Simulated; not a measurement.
# Cs₄PbBr₆: crystal structure

Cs₄PbBr₆ in the trigonal space group R3̄c; a = 13.223 Å and c = 16.795 Å. Cell and atoms were relaxed with LDA.

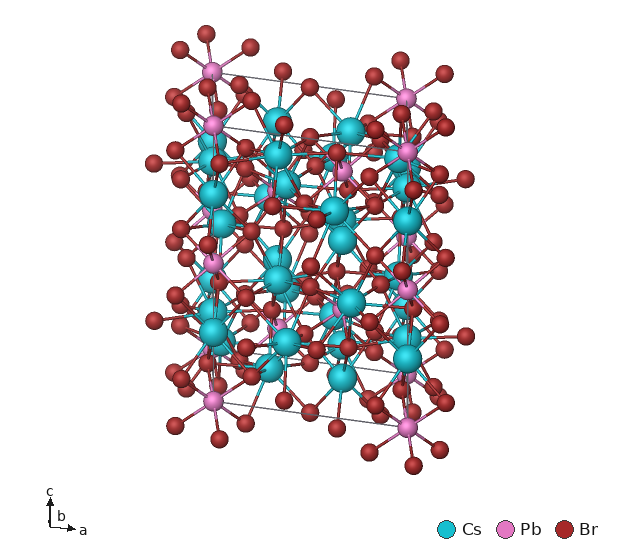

Thin lines mark the conventional cell. Atoms beyond the cell are drawn where they complete the neighbours of those inside.

## Read from the plot

1. By how many Br atoms is Pb surrounded, and in which shape?
2. And seen from Br: to which atoms is it bound?

## Answers

1. Six Br, at the corners of a regular octahedron, 2.98 Å away.
2. To five Cs and one Pb.

Cost of the run (cell relaxation, LDA, Cs4PbBr6, 22 atoms, k-mesh 3×3×3, cutoff 420 eV): 62 s of wall time on 4 threads of Arm Neoverse V2, shared host.
